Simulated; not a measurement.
# Ga2O3 (R-3c): V_Ga-H, q = 0

One charge state (0) of a complex in Ga2O3 (R-3c), run in a cell of 80 host atoms with 1 Ga taken out and 1 H put in.

Method: plane-wave PAW DFT, PBEsol; relaxation and single points of a defect supercell.

### Step 1. Set-up

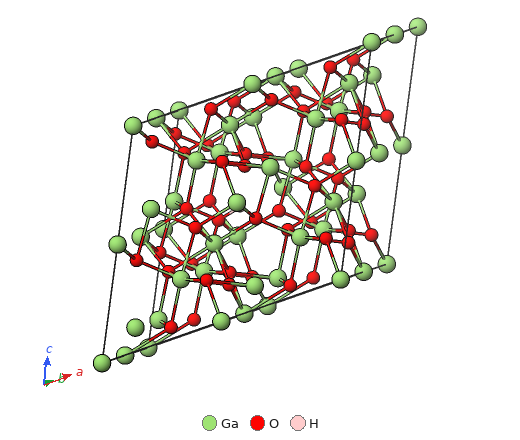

The starting structure, seen slightly off an axis (gallium green, oxygen red, hydrogen pink). Bonds to atoms that aren't drawn are left out. H lies hidden behind other atoms in this view. Some periodic images of atoms are drawn too.

The cell holds 80 atoms: 31 Ga, 48 O and 1 H. Cell: a = 10.665 Å, b = 10.665 Å, c = 10.665 Å, α = 55.9°, β = 55.9°, γ = 55.9°. It derives from Ga2O3 (space group R-3c). Nearest the centre at fractional (0.572, 0.572, 0.572): H80 at 0.93 Å, O57 at 1.93 Å, O35 at 1.93 Å, O66 at 1.93 Å, O68 at 2.08 Å, O39 at 2.08 Å, O60 at 2.08 Å, Ga73 at 2.84 Å.

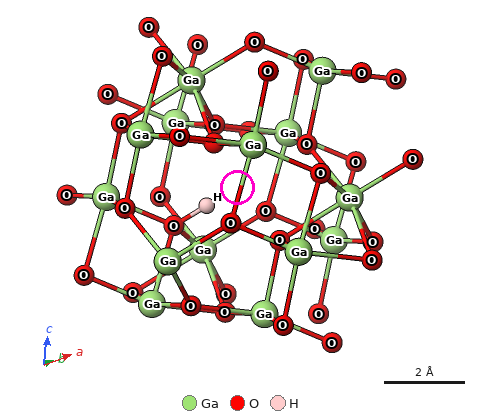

The atoms within 5 Å of the centre. A ring marks the centre wherever it is empty.

Coordinates:

```xyz
80
Lattice="5.0010 2.8873 8.9658 -5.0010 2.8873 8.9658 0.0000 -5.7747 8.9658" Properties=species:S:1:pos:R:3 pbc="T T T"
Ga    0.0000    0.0000   11.5084
Ga    0.0000    0.0000    8.6647
Ga    0.0000    0.0000    1.9403
Ga    0.0000    0.0000    4.7840
O     0.7571    1.5760    5.6036
O     0.9863   -1.4437    5.6036
O    -1.7434   -0.1323    5.6036
O    -0.7571   -1.5760    7.8451
O     1.7434    0.1323    7.8451
O    -0.9863    1.4437    7.8451
Ga    0.0000   -2.8873   15.9913
Ga    0.0000   -2.8873   13.1476
Ga    0.0000   -2.8873    6.4232
Ga    0.0000   -2.8873    9.2670
O     0.7571   -1.3114   10.0866
O     0.9863   -4.3310   10.0866
O    -1.7434   -3.0197   10.0866
O    -0.7571   -4.4633   12.3280
O     1.7434   -2.7550   12.3280
O    -0.9863   -1.4437   12.3280
Ga   -2.5005    1.4437   15.9913
Ga   -2.5005    1.4437   13.1476
Ga   -2.5005    1.4437    6.4232
Ga   -2.5005    1.4437    9.2670
O    -1.7434    3.0197   10.0866
O    -1.5142    0.0000   10.0866
O    -4.2439    1.3114   10.0866
O    -3.2576   -0.1323   12.3280
O    -0.7571    1.5760   12.3280
O    -3.4868    2.8873   12.3280
Ga   -2.5005   -1.4437   20.4742
Ga   -2.5005   -1.4437   17.6305
Ga   -2.5005   -1.4437   10.9061
Ga   -2.5005   -1.4437   13.7499
O    -1.7434    0.1323   14.5695
O    -1.5142   -2.8873   14.5695
O    -4.2439   -1.5760   14.5695
O    -3.2576   -3.0197   16.8109
O    -0.7571   -1.3114   16.8109
O    -3.4868    0.0000   16.8109
Ga    2.5005    1.4437   15.9913
Ga    2.5005    1.4437   13.1476
Ga    2.5005    1.4437    6.4232
Ga    2.5005    1.4437    9.2670
O     3.2576    3.0197   10.0866
O     3.4868    0.0000   10.0866
O     0.7571    1.3114   10.0866
O     1.7434   -0.1323   12.3280
O     4.2439    1.5760   12.3280
O     1.5142    2.8873   12.3280
Ga    2.5005   -1.4437   20.4742
Ga    2.5005   -1.4437   17.6305
Ga    2.5005   -1.4437   10.9061
Ga    2.5005   -1.4437   13.7499
O     3.2576    0.1323   14.5695
O     3.4868   -2.8873   14.5695
O     0.7571   -1.5760   14.5695
O     1.7434   -3.0197   16.8109
O     4.2439   -1.3114   16.8109
O     1.5142    0.0000   16.8109
Ga    0.0000    2.8873   20.4742
Ga    0.0000    2.8873   17.6305
Ga    0.0000    2.8873   10.9061
Ga    0.0000    2.8873   13.7499
O     0.7571    4.4633   14.5695
O     0.9863    1.4437   14.5695
O    -1.7434    2.7550   14.5695
O    -0.7571    1.3114   16.8109
O     1.7434    3.0197   16.8109
O    -0.9863    4.3310   16.8109
Ga    0.0000    0.0000   24.9572
Ga    0.0000    0.0000   22.1134
Ga    0.0000    0.0000   18.2328
O     0.7571    1.5760   19.0524
O     0.9863   -1.4437   19.0524
O    -1.7434   -0.1323   19.0524
O    -0.7571   -1.5760   21.2938
O     1.7434    0.1323   21.2938
O    -0.9863    1.4437   21.2938
H    -0.8395    0.0629   14.9952
```

Screening for the image-charge correction: ε∞ = (4.48, 4.48, 4.34), ε0 = (13.08, 13.08, 18.82), from a response run on this crystal (DFPT, PBEsol) at that run's own cell.

The cell's shortest repeat is 10.0 Å.

### Step 2. Geometry, PBEsol

Each atom starts 0.05 Å or so off its site in a random direction. Forces are taken at one point at (¼, ¼, ¼).

The input, q0.relax/input.yaml:

```yaml
crystal:
  lattice:
    - [2.50051634, 1.4436738, 4.48291352]
    - [-2.50051634, 1.4436738, 4.48291352]
    - [0.0, -2.88734754, 4.48291354]
  atoms:
    - { symbol: Ga, position: [0.85572467, 0.85572467, 0.85572467] }
    - { symbol: Ga, position: [0.64427533, 0.64427533, 0.64427533] }
    - { symbol: Ga, position: [0.14427533, 0.14427533, 0.14427533] }
    - { symbol: Ga, position: [0.35572467, 0.35572467, 0.35572467] }
    - { symbol: O, position: [0.75, 0.4472156, 0.0527844] }
    - { symbol: O, position: [0.4472156, 0.0527844, 0.75] }
    - { symbol: O, position: [0.0527844, 0.75, 0.4472156] }
    - { symbol: O, position: [0.25, 0.5527844, 0.9472156] }
    - { symbol: O, position: [0.9472156, 0.25, 0.5527844] }
    - { symbol: O, position: [0.5527844, 0.9472156, 0.25] }
  supercell: [2, 2, 2]
  defects:
    - { vacancy: 72 }
    - { interstitial: { symbol: H, position: [0.477196, 0.645057, 0.550226] } }
basis:
  ecutwfc: 420
  xc_grid: 2
hamiltonian:
  xc: pbesol
  pseudopotentials: { kind: paw, paw: { folder: soft_1 }, xc_functional: pbe }
kpoints:
  mp_grid: { grid: [1, 1, 1], shift: [0.25, 0.25, 0.25] }
scf:
  occupations: { method: fixed }
  max_iter: 80
output:
  forces: true
  charged_corrections:
    epsilon: [4.48, 4.48, 4.34]
    static_epsilon: [13.08, 13.08, 18.82]
    defect_position: [0.572138, 0.572138, 0.572138]
relax:
  f_tol: 0.02
  max_steps: 80
  random_displacement: { amplitude: 0.05, seed: 123 }
checkpoint:
  write: "../q0.relax.run"
  compress: false
  write_wavefunctions: true
  write_every: 100000
```

Started as:

```sh
dft run input.yaml --threads 4 --pin off --max-ram 15073MiB --backend cpu --events-out ev --progress --plain --runs-dir out
```

Numbers of over 12 decimals in the logs are rounded to 6 here.

The log of the run:

```text
[... repeated set-up lines and file paths are left out, and long positions are rounded to six places ...]
Engine: dft, aarch64-unknown-linux-gnu
Pseudopotentials: kind: paw
Pseudopotential: Ga, paw, valence charge 13, recommended cutoff 420 eV (normal), soft_1/Ga.paw
Pseudopotential: O, paw, valence charge 6, recommended cutoff 420 eV (normal), soft_1/O.paw
Pseudopotential: H, paw, valence charge 1, recommended cutoff 420 eV (normal), soft_1/H.paw
Functional definition: PBEsol
  exchange = pbesol_x
  correlation = pbesol_c
Crystal: 80 atoms, lattice volume = 776.784 Å³
Basis set: ecut = 420 eV, 15215 PW (Γ), exchange–correlation on 144×144×144 points (8 copies of the dense FFT grid, shifted against one another)
Bands: 426, of which v1, the nominal top of the filled ones, is band 346 counted from 1 (345 counted from 0)
Symmetry: 1 space group operations
k-points: 1
Non-local potential: Ga, projectors of the file, l = 0: 2, l = 1: 2, l = 2: 3, l = 3: 1
Non-local potential: O, projectors of the file, l = 0: 2, l = 1: 2, l = 2: 1
Non-local potential: H, projectors of the file, l = 0: 2, l = 1: 1
PAW form: soft (Blöchl's): semilocal exchange-correlation on the pseudo side does not see the compensation charge
PAW frozen core: Ga, regenerated for the run's functional, and the local potential with it (the file was generated under x = pbe(κ = 0.804, μ = 0.219515), c = pbe(β = 0.066725))
PAW frozen core: O, regenerated for the run's functional, and the local potential with it (the file was generated under x = pbe(κ = 0.804, μ = 0.219515), c = pbe(β = 0.066725))
PAW one-centre angular grid: Ga, 590 points (default); XC on 64 Gauss nodes
PAW one-centre angular grid: O, 110 points (default); XC on 64 Gauss nodes
PAW one-centre angular grid: H, 110 points (default); XC on 64 Gauss nodes
Initial density: superposition of atomic densities (chi_scale 0.1, normalization cell, long waves kept (reshape's long-wave potential 0.36 eV rms))
Initial wavefunctions: pseudopotential atomic-orbital guess
Functional: x = pbesol(κ = 0.804, μ = 0.123457), c = pbesol(β = 0.046)
SCF iter   1: F=—  HF=-143015.965382 eV  |F-HF|=—  |Δ(HF+E_count)|=         —  Δρ=1.24e-1  dr2=5.84e1  ethr=3.10e-3  ⟨swp⟩=4.0  Hψ=1167  notcnv=0  defer=77
preconditioner: auto → Resta (q_TF=auto, 2.676 Å⁻¹)  ε∞=4.4  [insulator: Δε(μ)=0.350 eV  Ē_g=18.925 eV  n_scr=264 (ndim 8)  ℏωp=35.0 eV  f_vac=0.000  ε∞_Penn≈4.4]
SCF iter   2: F=—  HF=-143004.863339 eV  |F-HF|=—  |Δ(HF+E_count)|=    1.11e1  Δρ=6.94e-2  dr2=2.73e1  ethr=3.10e-3  ⟨swp⟩=2.0  Hψ=762  notcnv=0  defer=78
SCF iter   3: F=—  HF=-143002.272232 eV  |F-HF|=—  |Δ(HF+E_count)|=    2.59e0  Δρ=5.60e-2  dr2=2.36e1  ethr=3.10e-3  ⟨swp⟩=3.0  Hψ=810  notcnv=0  defer=77
SCF iter   4: F=—  HF=-142997.897572 eV  |F-HF|=—  |Δ(HF+E_count)|=    4.37e0  Δρ=3.10e-2  dr2=9.64e0  ethr=3.10e-3  ⟨swp⟩=2.0  Hψ=765  notcnv=0  defer=78
SCF iter   5: F=—  HF=-142998.223089 eV  |F-HF|=—  |Δ(HF+E_count)|=   3.26e-1  Δρ=3.08e-2  dr2=9.17e0  ethr=1.39e-3  ⟨swp⟩=2.0  Hψ=510  notcnv=0  defer=78
SCF iter   6: F=—  HF=-142998.369806 eV  |F-HF|=—  |Δ(HF+E_count)|=   1.47e-1  Δρ=3.70e-2  dr2=1.40e1  ethr=1.33e-3  ⟨swp⟩=2.0  Hψ=653  notcnv=0  defer=78
SCF iter   7: F=—  HF=-142997.656933 eV  |F-HF|=—  |Δ(HF+E_count)|=   7.13e-1  Δρ=2.21e-2  dr2=4.37e0  ethr=1.33e-3  ⟨swp⟩=2.0  Hψ=356  notcnv=0  defer=76
SCF iter   8: F=—  HF=-142997.726876 eV  |F-HF|=—  |Δ(HF+E_count)|=   6.99e-2  Δρ=1.67e-2  dr2=2.77e0  ethr=6.32e-4  ⟨swp⟩=2.0  Hψ=470  notcnv=0  defer=78
SCF iter   9: F=—  HF=-142997.733322 eV  |F-HF|=—  |Δ(HF+E_count)|=   6.45e-3  Δρ=2.07e-2  dr2=4.41e0  ethr=4.00e-4  ⟨swp⟩=2.0  Hψ=654  notcnv=0  defer=78
SCF iter  10: F=—  HF=-142997.552691 eV  |F-HF|=—  |Δ(HF+E_count)|=   1.81e-1  Δρ=9.62e-3  dr2=7.65e-1  ethr=4.00e-4  ⟨swp⟩=2.0  Hψ=351  notcnv=0  defer=76
SCF iter  11: F=—  HF=-142997.519567 eV  |F-HF|=—  |Δ(HF+E_count)|=   3.31e-2  Δρ=9.92e-3  dr2=9.46e-1  ethr=1.11e-4  ⟨swp⟩=2.0  Hψ=352  notcnv=0  defer=78
SCF iter  12: F=—  HF=-142997.485169 eV  |F-HF|=—  |Δ(HF+E_count)|=   3.44e-2  Δρ=6.86e-3  dr2=4.19e-1  ethr=1.11e-4  ⟨swp⟩=2.0  Hψ=654  notcnv=0  defer=78
SCF iter  13: F=—  HF=-142997.482146 eV  |F-HF|=—  |Δ(HF+E_count)|=   3.02e-3  Δρ=1.19e-2  dr2=1.28e0  ethr=6.05e-5  ⟨swp⟩=2.0  Hψ=463  notcnv=0  defer=77  recentre
SCF iter  14: F=—  HF=-142997.475217 eV  |F-HF|=—  |Δ(HF+E_count)|=   6.93e-3  Δρ=5.22e-3  dr2=2.66e-1  ethr=6.05e-5  ⟨swp⟩=2.0  Hψ=351  notcnv=0  defer=76
SCF iter  15: F=—  HF=-142997.483293 eV  |F-HF|=—  |Δ(HF+E_count)|=   8.08e-3  Δρ=1.06e-2  dr2=1.12e0  ethr=3.85e-5  ⟨swp⟩=2.0  Hψ=351  notcnv=0  defer=76  recentre
SCF iter  16: F=—  HF=-142997.468449 eV  |F-HF|=—  |Δ(HF+E_count)|=   1.48e-2  Δρ=2.99e-3  dr2=8.97e-2  ethr=3.85e-5  ⟨swp⟩=2.0  Hψ=351  notcnv=0  defer=76
SCF iter  17: F=—  HF=-142997.467810 eV  |F-HF|=—  |Δ(HF+E_count)|=   6.39e-4  Δρ=3.07e-3  dr2=9.43e-2  ethr=1.30e-5  ⟨swp⟩=1.0  Hψ=350  notcnv=0  defer=76
SCF iter  18: F=—  HF=-142997.467080 eV  |F-HF|=—  |Δ(HF+E_count)|=   7.30e-4  Δρ=1.26e-3  dr2=1.67e-2  ethr=1.30e-5  ⟨swp⟩=1.0  Hψ=350  notcnv=0  defer=76
SCF iter  19: F=—  HF=-142997.467028 eV  |F-HF|=—  |Δ(HF+E_count)|=   5.23e-5  Δρ=1.20e-3  dr2=1.29e-2  ethr=2.41e-6  ⟨swp⟩=1.0  Hψ=350  notcnv=0  defer=76
SCF iter  20: F=—  HF=-142997.466849 eV  |F-HF|=—  |Δ(HF+E_count)|=   1.79e-4  Δρ=2.22e-4  dr2=3.82e-4  ethr=1.87e-6  ⟨swp⟩=2.0  Hψ=355  notcnv=0  defer=76
SCF iter  21: F=—  HF=-142997.466029 eV  |F-HF|=—  |Δ(HF+E_count)|=   8.20e-4  Δρ=1.36e-4  dr2=1.63e-4  ethr=5.53e-8  ⟨swp⟩=2.0  Hψ=351  notcnv=0  defer=76
SCF iter  22: F=—  HF=-142997.466027 eV  |F-HF|=—  |Δ(HF+E_count)|=   2.08e-6  Δρ=6.44e-5  dr2=4.17e-5  ethr=2.36e-8  ⟨swp⟩=1.0  Hψ=350  notcnv=0  defer=76
SCF iter  23: F=—  HF=-142997.466027 eV  |F-HF|=—  |Δ(HF+E_count)|=   3.15e-7  Δρ=3.98e-5  dr2=1.62e-5  ethr=6.03e-9  ⟨swp⟩=1.0  Hψ=350  notcnv=0  defer=76
SCF iter  24: F=—  HF=-142997.466027 eV  |F-HF|=—  |Δ(HF+E_count)|=   5.22e-8  Δρ=4.16e-5  dr2=1.65e-5  ethr=1.45e-9  ⟨swp⟩=3.0  Hψ=1076  notcnv=0
SCF iter  25: F=-142997.466025 eV  HF=-142997.466027 eV  |F-HF|=2.32e-6  |Δ(HF+E_count)|=   2.16e-7  Δρ=1.66e-5  dr2=2.63e-6  ethr=1.45e-9  ⟨swp⟩=1.0  Hψ=780  notcnv=0
SCF 1 converged in 25 iterations: F = -142997.466025 eV  dr2 = 2.63e-6
  greatest PAW one-centre occupation: 0.998 electrons in one spin orbital (limit 2), on the Ga atom at site 20 (counted from 0), in its partial waves of l = 2
relax step   1: F+E_penalty+E_count = -142997.46602462 eV  Δ(F+E_penalty+E_count) = +0.000e0 eV  max|allowed force component| = 1.917e0 eV/Å  Δτ_max = 0.0000 Å  (25 SCF iters, dr2 threshold 1.00e-5 eV, accepted)
[... the SCF cycles and remarks between the steps are left out from here to the last step ...]
relax step   2: F+E_penalty+E_count = -142998.87507046 eV  Δ(F+E_penalty+E_count) = -1.409e0 eV  max|allowed force component| = 1.308e0 eV/Å  Δτ_max = 0.1497 Å  (18 SCF iters, dr2 threshold 1.00e-4 eV, accepted)
relax step   3: F+E_penalty+E_count = -142999.57506357 eV  Δ(F+E_penalty+E_count) = -7.000e-1 eV  max|allowed force component| = 8.916e-1 eV/Å  Δτ_max = 0.2000 Å  (16 SCF iters, dr2 threshold 1.00e-4 eV, accepted)
relax step   4: F+E_penalty+E_count = -142999.59715864 eV  Δ(F+E_penalty+E_count) = -2.210e-2 eV  max|allowed force component| = 1.501e-1 eV/Å  Δτ_max = 0.0426 Å  (13 SCF iters, dr2 threshold 1.00e-4 eV, accepted)
relax step   5: F+E_penalty+E_count = -142999.60542774 eV  Δ(F+E_penalty+E_count) = -8.269e-3 eV  max|allowed force component| = 2.080e-1 eV/Å  Δτ_max = 0.0856 Å  (16 SCF iters, dr2 threshold 1.41e-6 eV, accepted)
relax step   6: F+E_penalty+E_count = -142999.60872505 eV  Δ(F+E_penalty+E_count) = -3.297e-3 eV  max|allowed force component| = 6.373e-2 eV/Å  Δτ_max = 0.0696 Å  (14 SCF iters, dr2 threshold 2.70e-6 eV, accepted)
relax step   7: F+E_penalty+E_count = -142999.61063349 eV  Δ(F+E_penalty+E_count) = -1.908e-3 eV  max|allowed force component| = 6.301e-2 eV/Å  Δτ_max = 0.0204 Å  (15 SCF iters, accepted)
SCF iter   1: F=—  HF=-142999.612473 eV  |F-HF|=—  |Δ(HF+E_count)|=         —  Δρ=9.60e-4  dr2=4.73e-3  ethr=6.80e-6  ⟨swp⟩=4.0  Hψ=952  notcnv=0  defer=78
SCF iter   2: F=—  HF=-142999.615765 eV  |F-HF|=—  |Δ(HF+E_count)|=   3.29e-3  Δρ=3.65e-3  dr2=1.47e-1  ethr=6.83e-7  ⟨swp⟩=2.0  Hψ=763  notcnv=0  defer=76  recentre
SCF iter   3: F=—  HF=-142999.612470 eV  |F-HF|=—  |Δ(HF+E_count)|=   3.29e-3  Δρ=1.31e-3  dr2=1.71e-2  ethr=6.83e-7  ⟨swp⟩=2.0  Hψ=658  notcnv=0  defer=76
SCF iter   4: F=—  HF=-142999.612651 eV  |F-HF|=—  |Δ(HF+E_count)|=   1.80e-4  Δρ=1.75e-3  dr2=3.01e-2  ethr=6.83e-7  ⟨swp⟩=2.0  Hψ=378  notcnv=0  defer=74
SCF iter   5: F=—  HF=-142999.612020 eV  |F-HF|=—  |Δ(HF+E_count)|=   6.31e-4  Δρ=3.18e-4  dr2=9.79e-4  ethr=6.83e-7  ⟨swp⟩=2.0  Hψ=353  notcnv=0  defer=74
SCF iter   6: F=—  HF=-142999.611990 eV  |F-HF|=—  |Δ(HF+E_count)|=   2.93e-5  Δρ=8.71e-5  dr2=5.97e-5  ethr=1.41e-7  ⟨swp⟩=1.0  Hψ=352  notcnv=0  defer=74
SCF iter   7: F=—  HF=-142999.611230 eV  |F-HF|=—  |Δ(HF+E_count)|=   7.60e-4  Δρ=1.27e-4  dr2=1.58e-4  ethr=8.62e-9  ⟨swp⟩=2.0  Hψ=421  notcnv=0  defer=74
SCF iter   8: F=—  HF=-142999.611237 eV  |F-HF|=—  |Δ(HF+E_count)|=   7.48e-6  Δρ=1.24e-4  dr2=1.50e-4  ethr=8.62e-9  ⟨swp⟩=2.0  Hψ=402  notcnv=0  defer=74
SCF iter   9: F=—  HF=-142999.611234 eV  |F-HF|=—  |Δ(HF+E_count)|=   3.91e-6  Δρ=4.54e-5  dr2=1.99e-5  ethr=8.62e-9  ⟨swp⟩=1.0  Hψ=352  notcnv=0  defer=74
SCF iter  10: F=—  HF=-142999.611233 eV  |F-HF|=—  |Δ(HF+E_count)|=   1.95e-7  Δρ=1.11e-5  dr2=1.12e-6  ethr=2.87e-9  ⟨swp⟩=1.0  Hψ=352  notcnv=0  defer=74
SCF iter  11: F=—  HF=-142999.611233 eV  |F-HF|=—  |Δ(HF+E_count)|=   1.07e-7  Δρ=1.36e-5  dr2=2.08e-6  ethr=1.62e-10  ⟨swp⟩=2.0  Hψ=494  notcnv=0  defer=74
SCF iter  12: F=—  HF=-142999.611234 eV  |F-HF|=—  |Δ(HF+E_count)|=   1.55e-7  Δρ=2.58e-5  dr2=7.38e-6  ethr=1.62e-10  ⟨swp⟩=2.0  Hψ=375  notcnv=0  defer=74  recentre
SCF iter  13: F=—  HF=-142999.611234 eV  |F-HF|=—  |Δ(HF+E_count)|=   1.09e-7  Δρ=4.98e-6  dr2=2.41e-7  ethr=1.62e-10  ⟨swp⟩=2.0  Hψ=652  notcnv=0  defer=74
SCF iter  14: F=-142999.611234 eV  HF=-142999.611234 eV  |F-HF|=1.97e-8  |Δ(HF+E_count)|=   6.84e-9  Δρ=2.06e-6  dr2=3.45e-8  ethr=1.45e-11  ⟨swp⟩=2.0  Hψ=1081  notcnv=0
SCF 8 converged in 14 iterations: F = -142999.611234 eV  dr2 = 3.45e-8
relax step   8: F+E_penalty+E_count = -142999.61123352 eV  Δ(F+E_penalty+E_count) = -6.000e-4 eV  max|allowed force component| = 1.179e-2 eV/Å  Δτ_max = 0.0162 Å  (14 SCF iters, accepted)
NSCF: frozen V_eff on 1 k-points
the band table was solved once a step of the walk had ended and its energy, with any forces and stress, was formed, with the checks that follow a solve (1613 applications of the Hamiltonian). They found nothing against the state; [...]
SCF converged after 14 iterations
Free energy (F): -142999.611234 eV
Harris-Foulkes:  -142999.611234 eV  (|F-HF|=1.97e-8)
Internal energy: -142999.611234 eV  (E = F + TS)
E sigma→0 (E₀):  -142999.611234 eV
Fermi energy:    8.586979 eV
--- Per-component energies (eV) ---
  E_band       = -264.480217
  E_kinetic    = 11596.680849
  E_local      = -51824.796111  (includes V_loc(G=0)·N_el)
  E_nonlocal   = -121.383417
  E_hartree    = 30701.384500
  E_xc         = -5309.948561
  E_vxc        = -6064.734579  (∫ρ·V_xc dr)
  E_paw        = -68370.248692  (= ΣΔE_a)
  E_vpaw       = -15253.049866  (= ΣTr[D̂ρ^β])
  E_aug_tail   = 0.030725  (compensation charges beyond the density's cutoff)
  E_ewald      = -59699.776699
  E_core_change = 28.446172  (= ΣΔE_core)
  E_smearing   = -0.000000  (= −TS)
  E_closure    = 0.000000  (closes the sum)
  Σ components = -142999.611234   (vs F -142999.611234, Δ=0.00e0)
--- Forces (eV/Å), atoms counted from 1 ---
  atom   1  Ga     0.00735186     0.00076982    -0.00184525
  atom   2  Ga    -0.00098687    -0.00363443    -0.00356142
  [... 8 atoms left out ...]
  atom  11  Ga    -0.00235996     0.00012251     0.00035905
  [... 23 atoms left out ...]
  atom  35  O     -0.01169093     0.00619794    -0.00232339
  [... 3 atoms left out ...]
  atom  39  O      0.00024019    -0.00179075    -0.00255926
  [... 1 atom left out ...]
  atom  41  Ga     0.00013140    -0.00369381     0.00252107
  [... 15 atoms left out ...]
  atom  57  O     -0.00132586     0.00449615    -0.00654389
  [... 2 atoms left out ...]
  atom  60  O      0.00202308     0.00072277     0.00202537
  [... 5 atoms left out ...]
  atom  66  O     -0.00042522    -0.00075793     0.00300550
  [... 1 atom left out ...]
  atom  68  O     -0.00294559     0.00005659    -0.00520395
  [... 4 atoms left out ...]
  atom  73  Ga    -0.00111455     0.00095797    -0.00477547
  [... 6 atoms left out ...]
  atom  80  H      0.01179538    -0.00066579     0.00485402
  max |Σ_I F_I| component: 6.17e-5 eV/Å
--- Band table (eV) ---
  k-point 0: bands = ["-10.3295", "-10.0206", "-9.6836", "-9.4330", [... 418 left out ...] "20.3647", "20.4133", "20.5001", "20.5737"]
--- Relaxed structure (8 steps of the walk, 8 accepted, 0 SCFs on fresh bases) ---
  F+E_penalty+E_count = -142999.61123352 eV   max|allowed force component| = 1.179e-2 eV/Å
  atoms:
    - { symbol: Ga, position: [0.426473, 0.427704, 0.427514] }
    - { symbol: Ga, position: [0.318335, 0.323446, 0.320471] }
    [... 8 atoms left out ...]
    - { symbol: Ga, position: [0.431780, 0.436040, 0.915078] }
    [... 23 atoms left out ...]
    - { symbol: O, position: [0.371012, 0.724089, 0.530363] }
    [... 3 atoms left out ...]
    - { symbol: O, position: [0.469161, 0.632160, 0.788914] }
    [... 1 atom left out ...]
    - { symbol: Ga, position: [0.911719, 0.433921, 0.436148] }
    [... 15 atoms left out ...]
    - { symbol: O, position: [0.519584, 0.367257, 0.734231] }
    [... 2 atoms left out ...]
    - { symbol: O, position: [0.787051, 0.470942, 0.632138] }
    [... 5 atoms left out ...]
    - { symbol: O, position: [0.733685, 0.522242, 0.363804] }
    [... 1 atom left out ...]
    - { symbol: O, position: [0.629437, 0.789044, 0.469445] }
    [... 4 atoms left out ...]
    - { symbol: Ga, position: [0.672298, 0.674253, 0.673138] }
    [... 6 atoms left out ...]
    - { symbol: H, position: [0.466561, 0.623461, 0.544231] }
```

It took 4 min on 4 threads of Arm Neoverse V1, shared host; peak memory 2.2 GiB.

[end of part 1 of 2]

[Logs are printed without paths, hosts, clocks, repeated set-up lines and the standing remarks that a program may print on its own settings, such as how far it seeks lower states.]

[Hosts, paths, dates, database ids (printed as entryN), source tags and the programs' standing remarks are cut or masked in the printed files.]

[A defect's name tells the site on which it was built; relaxed atoms can leave that site.]

[For some hosts the program warned that the k-mesh of the response run may be too coarse for force constants and the static dielectric constant; such warnings are not shown here.]
